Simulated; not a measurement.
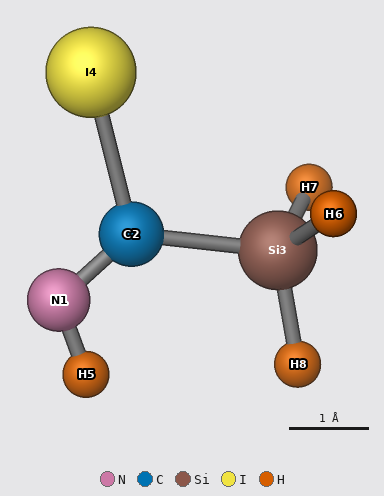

Fig. 1: The input geometry (ball-and-stick view, seen at a tilt; atoms are numbered from 1 in the order of the input). Bond lengths as drawn: C–I 2.15 Å, C–N 1.25 Å, C–Si 1.89 Å, H–N 1.02 Å and H–Si 1.48 to 1.49 Å.

**CH$_{4}$INSi: molecular dynamics**

- system: CH$_{4}$INSi, SMILES N=C([SiH3])I
- method: RKS BLYP/def2-SVP

The geometry comes from this level: PBE0-D4/def2-TZVP. Figures and captions count atoms from 1; the log counts them from 0 in places.

### Input
```yaml
crystal:
  periodic: [false, false, false]
  atoms:
    - {symbol: N, position_ang: [-0.426166, 1.586384, -0.925284]}
    - {symbol: C, position_ang: [-0.504118, 0.382312, -0.606153]}
    - {symbol: Si, position_ang: [0.490495, -0.638284, 0.636920]}
    - {symbol: I, position_ang: [-1.995743, -0.816411, -1.584713]}
    - {symbol: H, position_ang: [0.311283, 2.068218, -0.405526]}
    - {symbol: H, position_ang: [1.163759, -1.741023, -0.087121]}
    - {symbol: H, position_ang: [-0.437279, -1.172708, 1.660251]}
    - {symbol: H, position_ang: [1.489769, 0.274312, 1.255726]}
basis:
  gaussian: {orbitals: def2-SVP}
hamiltonian: {xc: {name: BLYP}}
md: {timestep: 0.5 fs, n_steps: 20, ensemble: nvt_langevin, temperature: 300, initial_velocities: maxwell_boltzmann, friction: 0.01, seed: 748}
```

Run on 4 threads of Arm Neoverse V2, 23 GiB of memory available, shared host.

Command:
```bash
dft run in.yaml --threads 4 --pin off --events-out ev --progress --plain --max-ram 10444MiB
```

### What the program printed
```
Functional definition: BLYP
  name "BLYP"
  cite "Becke, Phys. Rev. A 38, 3098 (1988) doi:10.1103/PhysRevA.38.3098"
  cite "Lee, Yang & Parr, Phys. Rev. B 37, 785 (1988) doi:10.1103/PhysRevB.37.785"
  parameter beta = 0.0042
  parameter a = 0.04918
  parameter b = 0.132
  parameter c = 0.2533
  parameter d = 0.349
  exchange = b88_x(beta = beta)
  correlation = lyp_c(a = a, b = b, c = c, d = d)
1074 factors; their error is unknown
mean field evaluation 1: about -18550.9045 eV, gradient 6.8e1 eV
mean field evaluation 2: about -18465.7394 eV, gradient 1.6e2 eV
mean field evaluation 4: about -18559.0926 eV, gradient 3.9e1 eV
mean field evaluation 8: about -18562.6660 eV, gradient 2.8e-1 eV
mean field evaluation 16: about -18562.6084 eV, gradient 3.1e-4 eV
mean field -18562.60843989 eV, -682.1632779781 hartree, gradient 3.4e-5 eV, S^2 0.000000; 0 other end points of the search recorded, 0 dependent functions left out
the calculation of the forces begins
reference -18562.60877100 eV, -682.1632901459 hartree; 28, 28 occupied and 64, 64 virtual orbitals, 1074 factors
md step     0: t =     0.00 fs  T =   262.5 K  F+E_penalty+E_count = -18562.60843989 eV  E_kin = 0.271446 eV  (29 SCF iters)
these checks for a lower state are left out or cut short: starts, cluster_reference, orbital_swaps, neighbouring_geometries, increment
1074 factors; their error is unknown
mean field -18562.60364644 eV, -682.1631018219 hartree, gradient 2.3e-5 eV, S^2 0.000000; 0 other end points of the search recorded, 0 dependent functions left out
[... from here on the field's lines of each further geometry are left out, up to the last ...]
md step     1: t =     0.50 fs  T =   261.8 K  F+E_penalty+E_count = -18562.60364644 eV  E_kin = 0.270704 eV  (32 SCF iters)
md step     2: t =     1.00 fs  T =   251.3 K  F+E_penalty+E_count = -18562.59889842 eV  E_kin = 0.259821 eV  (32 SCF iters)
md step     3: t =     1.50 fs  T =   228.6 K  F+E_penalty+E_count = -18562.59495567 eV  E_kin = 0.236378 eV  (30 SCF iters)
md step     4: t =     2.00 fs  T =   228.4 K  F+E_penalty+E_count = -18562.59182776 eV  E_kin = 0.236181 eV  (32 SCF iters)
md step     5: t =     2.50 fs  T =   216.1 K  F+E_penalty+E_count = -18562.58853295 eV  E_kin = 0.223425 eV  (32 SCF iters)
md step     6: t =     3.00 fs  T =   231.7 K  F+E_penalty+E_count = -18562.58444985 eV  E_kin = 0.239552 eV  (32 SCF iters)
md step     7: t =     3.50 fs  T =   232.9 K  F+E_penalty+E_count = -18562.57914029 eV  E_kin = 0.240873 eV  (32 SCF iters)
md step     8: t =     4.00 fs  T =   211.9 K  F+E_penalty+E_count = -18562.57236127 eV  E_kin = 0.219097 eV  (32 SCF iters)
md step     9: t =     4.50 fs  T =   212.8 K  F+E_penalty+E_count = -18562.56472700 eV  E_kin = 0.220013 eV  (32 SCF iters)
md step    10: t =     5.00 fs  T =   196.2 K  F+E_penalty+E_count = -18562.55732265 eV  E_kin = 0.202880 eV  (32 SCF iters)
md step    11: t =     5.50 fs  T =   186.0 K  F+E_penalty+E_count = -18562.55078017 eV  E_kin = 0.192299 eV  (32 SCF iters)
md step    12: t =     6.00 fs  T =   174.2 K  F+E_penalty+E_count = -18562.54529663 eV  E_kin = 0.180093 eV  (32 SCF iters)
md step    13: t =     6.50 fs  T =   177.1 K  F+E_penalty+E_count = -18562.54177146 eV  E_kin = 0.183085 eV  (32 SCF iters)
md step    14: t =     7.00 fs  T =   178.9 K  F+E_penalty+E_count = -18562.54035296 eV  E_kin = 0.184970 eV  (32 SCF iters)
md step    15: t =     7.50 fs  T =   200.6 K  F+E_penalty+E_count = -18562.53936204 eV  E_kin = 0.207479 eV  (32 SCF iters)
md step    16: t =     8.00 fs  T =   203.8 K  F+E_penalty+E_count = -18562.53715026 eV  E_kin = 0.210699 eV  (31 SCF iters)
md step    17: t =     8.50 fs  T =   213.5 K  F+E_penalty+E_count = -18562.53335773 eV  E_kin = 0.220751 eV  (32 SCF iters)
md step    18: t =     9.00 fs  T =   224.6 K  F+E_penalty+E_count = -18562.52775749 eV  E_kin = 0.232286 eV  (30 SCF iters)
md step    19: t =     9.50 fs  T =   228.1 K  F+E_penalty+E_count = -18562.52091839 eV  E_kin = 0.235829 eV  (31 SCF iters)
the calculation of the forces begins
reference -18562.51459610 eV, -682.1598292826 hartree; 28, 28 occupied and 64, 64 virtual orbitals, 1074 factors
1074 factors; their error is unknown
mean field evaluation 192: about -18562.5722 eV, gradient 1.3e-1 eV
mean field -18562.51426080 eV, -682.1598169604 hartree, gradient 2.7e-5 eV, S^2 0.000000; 1 other end points of the search recorded, 0 dependent functions left out
the calculation of the forces begins
reference -18562.51459610 eV, -682.1598292826 hartree; 28, 28 occupied and 64, 64 virtual orbitals, 1074 factors
md step    20: t =    10.00 fs  T =   222.1 K  F+E_penalty+E_count = -18562.51426080 eV  E_kin = 0.229676 eV  (30 SCF iters)
```

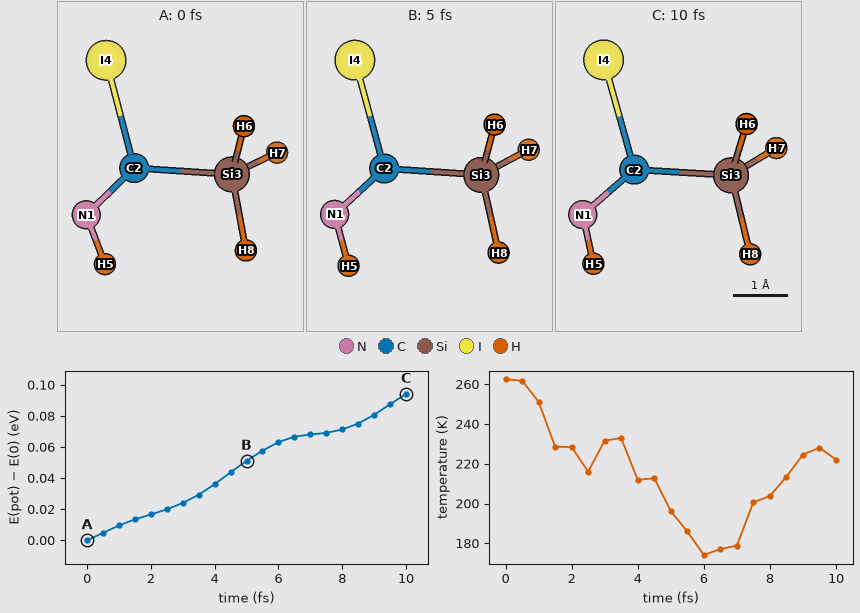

Fig. 2: Frames of the molecular dynamics (ball-and-stick, seen at a tilt) above the curves, on which the letters mark them. The trajectory kept here has 21 frames over 10 fs. The temperature starts at 262 K, ranges from 174 to 262 K and averages 200 K over the second half. The potential energy ends 0.094 eV above its first value. After an unweighted best fit of the last frame on the first, the root-mean-square displacement is 0.12 Å, and H5 has moved furthest (0.21 Å).

```
Total energy: -18562.51459610 eV, -682.1598292826 hartree
Atom 0 at    -0.476775     1.613677    -0.912864 Å, force    -0.729371    -0.982868    -0.300078 eV/Å
Atom 1 at    -0.533014     0.402509    -0.526760 Å, force     0.463500     1.159752    -0.726328 eV/Å
Atom 2 at     0.532437    -0.625527     0.654564 Å, force     0.105442    -0.489418     0.510871 eV/Å
Atom 3 at    -1.995351    -0.826750    -1.590938 Å, force    -0.501060    -0.424786    -0.120035 eV/Å
Atom 4 at     0.290453     2.168057    -0.551257 Å, force     0.673977     0.387178     0.699495 eV/Å
Atom 5 at     1.230413    -1.783713    -0.064733 Å, force     0.028707     0.681636     0.156545 eV/Å
Atom 6 at    -0.390550    -1.289507     1.609563 Å, force    -0.196932    -0.078390     0.175404 eV/Å
Atom 7 at     1.363162     0.336145     1.489048 Å, force     0.155737    -0.253104    -0.395875 eV/Å
Dipole moment:     0.441083     0.044454     0.278643 e Å
```

### Trajectory as extended XYZ (Å, eV, eV/Å), 12 of the 21 frames kept, from step=0 to step=20
```
8
Properties=species:S:1:pos:R:3:forces:R:3 step=0 time_fs=0.0 energy=-18562.60844 temperature=262.5
N    -0.4262    1.5864   -0.9253   -0.2556   1.0441  -0.5730
C    -0.5041    0.3823   -0.6062    0.2402  -0.5273   0.3911
Si    0.4905   -0.6383    0.6369    0.1107  -0.1061   0.1359
I    -1.9957   -0.8164   -1.5847   -0.7572  -0.5966  -0.5005
H     0.3113    2.0682   -0.4055    0.4409   0.3744   0.2827
H     1.1638   -1.7410   -0.0871    0.1517  -0.2137  -0.0885
H    -0.4373   -1.1727    1.6603   -0.1280  -0.1145   0.2168
H     1.4898    0.2743    1.2557    0.1974   0.1400   0.1354
8
Properties=species:S:1:pos:R:3:forces:R:3 step=2 time_fs=1.0 energy=-18562.59890 temperature=251.3
N    -0.4309    1.5865   -0.9234   -0.3916   1.0620  -0.7429
C    -0.5091    0.3859   -0.5998    0.2920  -0.6458   0.4189
Si    0.4952   -0.6365    0.6379   -0.3166  -0.1213   0.3946
I    -1.9956   -0.8171   -1.5857   -0.7603  -0.5945  -0.4731
H     0.3141    2.0748   -0.4311    0.5639   0.4551   0.4212
H     1.1533   -1.7359   -0.0822    0.2996  -0.3297  -0.1990
H    -0.4387   -1.1919    1.6643   -0.0040  -0.0218   0.0469
H     1.4640    0.2771    1.2871    0.3171   0.1960   0.1334
8
Properties=species:S:1:pos:R:3:forces:R:3 step=4 time_fs=2.0 energy=-18562.59183 temperature=228.4
N    -0.4359    1.5871   -0.9225   -0.2432   1.1500  -0.6783
C    -0.5131    0.3880   -0.5931    0.3529  -0.6078   0.3993
Si    0.5001   -0.6352    0.6387   -0.6483  -0.1435   0.6654
I    -1.9954   -0.8177   -1.5864   -0.7575  -0.5897  -0.4442
H     0.3219    2.0881   -0.4520    0.3798   0.3094   0.3580
H     1.1479   -1.7338   -0.0780    0.4035  -0.3919  -0.2676
H    -0.4411   -1.2083    1.6711    0.1309   0.0712  -0.1332
H     1.4405    0.2830    1.3182    0.3818   0.2023   0.1006
8
Properties=species:S:1:pos:R:3:forces:R:3 step=5 time_fs=2.5 energy=-18562.58853 temperature=216.1
N    -0.4385    1.5876   -0.9224   -0.1201   1.1829  -0.5986
C    -0.5150    0.3887   -0.5894    0.3841  -0.5330   0.3652
Si    0.5024   -0.6346    0.6390   -0.7567  -0.1585   0.8141
I    -1.9954   -0.8181   -1.5866   -0.7529  -0.5862  -0.4290
H     0.3257    2.0965   -0.4609    0.2327   0.1916   0.2948
H     1.1464   -1.7357   -0.0756    0.4323  -0.3873  -0.2799
H    -0.4435   -1.2163    1.6749    0.2055   0.1225  -0.2262
H     1.4311    0.2879    1.3336    0.3751   0.1681   0.0596
8
Properties=species:S:1:pos:R:3:forces:R:3 step=7 time_fs=3.5 energy=-18562.57914 temperature=232.9
N    -0.4444    1.5893   -0.9217    0.2303   1.2415  -0.3555
C    -0.5185    0.3891   -0.5815    0.4495  -0.2865   0.2644
Si    0.5069   -0.6335    0.6398   -0.8612  -0.1927   1.0429
I    -1.9955   -0.8190   -1.5870   -0.7369  -0.5743  -0.3964
H     0.3349    2.1161   -0.4743   -0.1770  -0.1353   0.1106
H     1.1466   -1.7416   -0.0711    0.4575  -0.3267  -0.2742
H    -0.4453   -1.2323    1.6785    0.3034   0.1981  -0.3510
H     1.4144    0.2985    1.3646    0.3343   0.0759  -0.0409
8
Properties=species:S:1:pos:R:3:forces:R:3 step=9 time_fs=4.5 energy=-18562.56473 temperature=212.8
N    -0.4505    1.5926   -0.9214    0.5153   1.1017  -0.1045
C    -0.5223    0.3885   -0.5731    0.5074   0.1207   0.0968
Si    0.5113   -0.6320    0.6408   -0.8638  -0.3215   1.1223
I    -1.9955   -0.8199   -1.5874   -0.7143  -0.5561  -0.3607
H     0.3427    2.1346   -0.4856   -0.5274  -0.4261  -0.0278
H     1.1506   -1.7518   -0.0696    0.4208  -0.1710  -0.2078
H    -0.4428   -1.2458    1.6777    0.3398   0.2357  -0.4034
H     1.3984    0.3070    1.3909    0.3221   0.0166  -0.1148
8
Properties=species:S:1:pos:R:3:forces:R:3 step=11 time_fs=5.5 energy=-18562.55078 temperature=186.0
N    -0.4561    1.5962   -0.9204    0.6159   0.8302   0.0408
C    -0.5254    0.3883   -0.5642    0.5339   0.5064  -0.0959
Si    0.5149   -0.6305    0.6423   -0.7420  -0.4804   1.1185
I    -1.9955   -0.8207   -1.5879   -0.6855  -0.5341  -0.3200
H     0.3455    2.1489   -0.4990   -0.6762  -0.5678  -0.0493
H     1.1594   -1.7658   -0.0699    0.3289   0.0642  -0.0914
H    -0.4387   -1.2568    1.6736    0.3391   0.2478  -0.4067
H     1.3856    0.3179    1.4131    0.2859  -0.0663  -0.1961
8
Properties=species:S:1:pos:R:3:forces:R:3 step=13 time_fs=6.5 energy=-18562.54177 temperature=177.1
N    -0.4609    1.6001   -0.9189    0.5276   0.4606   0.0810
C    -0.5276    0.3888   -0.5560    0.5400   0.8295  -0.2761
Si    0.5187   -0.6290    0.6441   -0.5706  -0.5827   1.0872
I    -1.9954   -0.8218   -1.5885   -0.6503  -0.5095  -0.2770
H     0.3416    2.1583   -0.5129   -0.6187  -0.5540   0.0282
H     1.1714   -1.7772   -0.0689    0.2406   0.2686   0.0034
H    -0.4303   -1.2653    1.6678    0.2947   0.2331  -0.3678
H     1.3781    0.3263    1.4336    0.2369  -0.1456  -0.2790
8
Properties=species:S:1:pos:R:3:forces:R:3 step=15 time_fs=7.5 energy=-18562.53936 temperature=200.6
N    -0.4655    1.6043   -0.9176    0.2950   0.0543   0.0439
C    -0.5291    0.3909   -0.5482    0.5329   1.0644  -0.4312
Si    0.5227   -0.6275    0.6465   -0.3607  -0.6259   0.9594
I    -1.9955   -0.8231   -1.5892   -0.6091  -0.4850  -0.2324
H     0.3305    2.1662   -0.5267   -0.3997  -0.4218   0.1690
H     1.1861   -1.7842   -0.0697    0.1584   0.4411   0.0814
H    -0.4188   -1.2725    1.6549    0.1889   0.1751  -0.2519
H     1.3750    0.3313    1.4506    0.1943  -0.2022  -0.3382
8
Properties=species:S:1:pos:R:3:forces:R:3 step=16 time_fs=8.0 energy=-18562.53715 temperature=203.8
N    -0.4678    1.6065   -0.9169    0.1179  -0.1680  -0.0050
C    -0.5300    0.3926   -0.5442    0.5270   1.1417  -0.5031
Si    0.5247   -0.6269    0.6478   -0.2484  -0.6178   0.8873
I    -1.9955   -0.8239   -1.5896   -0.5878  -0.4726  -0.2099
H     0.3227    2.1687   -0.5333   -0.2229  -0.3003   0.2652
H     1.1938   -1.7871   -0.0692    0.1223   0.5157   0.1112
H    -0.4132   -1.2754    1.6467    0.1222   0.1347  -0.1767
H     1.3737    0.3339    1.4592    0.1698  -0.2334  -0.3690
8
Properties=species:S:1:pos:R:3:forces:R:3 step=18 time_fs=9.0 energy=-18562.52776 temperature=224.6
N    -0.4722    1.6105   -0.9154   -0.3162  -0.6182  -0.1470
C    -0.5317    0.3972   -0.5358    0.5059   1.2065  -0.6276
Si    0.5286   -0.6260    0.6508   -0.0421  -0.5564   0.7184
I    -1.9955   -0.8254   -1.5903   -0.5443  -0.4483  -0.1651
H     0.3054    2.1702   -0.5442    0.2256   0.0306   0.4885
H     1.2107   -1.7889   -0.0678    0.0649   0.6274   0.1502
H    -0.4012   -1.2809    1.6293   -0.0337   0.0326  -0.0051
H     1.3695    0.3375    1.4760    0.1398  -0.2742  -0.4122
8
Properties=species:S:1:pos:R:3:forces:R:3 step=20 time_fs=10.0 energy=-18562.51426 temperature=222.1
N    -0.4768    1.6137   -0.9129   -0.7294  -0.9829  -0.3001
C    -0.5330    0.4025   -0.5268    0.4635   1.1598  -0.7263
Si    0.5324   -0.6255    0.6546    0.1054  -0.4894   0.5109
I    -1.9954   -0.8267   -1.5909   -0.5011  -0.4248  -0.1200
H     0.2905    2.1681   -0.5513    0.6740   0.3872   0.6995
H     1.2304   -1.7837   -0.0647    0.0287   0.6816   0.1565
H    -0.3906   -1.2895    1.6096   -0.1969  -0.0784   0.1754
H     1.3632    0.3361    1.4890    0.1557  -0.2531  -0.3959
```

### Key numbers

```json
{"quantity": "outcome", "value": "finished"}
{"quantity": "mean temperature over the second half", "value": "200 K"}
{"quantity": "trajectory", "value": "20 steps, 10 fs"}
{"quantity": "ensemble", "value": "nvt_langevin"}
{"quantity": "temperature in the input", "value": "300 K"}
{"quantity": "time step", "value": "0.5 fs"}
{"quantity": "potential energy (last step)", "value": "−18562.5146 eV"}
{"quantity": "SCF solution under orbital rotations (last step)", "value": "stable"}
{"quantity": "largest force (length of the vector) (last step)", "value": "1.445 eV/Å"}
{"quantity": "dipole moment (last step)", "value": "2.52 D"}
{"quantity": "wall time", "value": "20 s (CPU time 73 s)"}
{"quantity": "peak memory", "value": "0.42 GiB"}
```

### Remarks

So short a trajectory is not equilibrated. The logged temperature at the start can lie below the typed one, since it is counted over all degrees of freedom. The mean temperature stays far from the 300 K of the thermostat over the second half: the run isn't equilibrated.
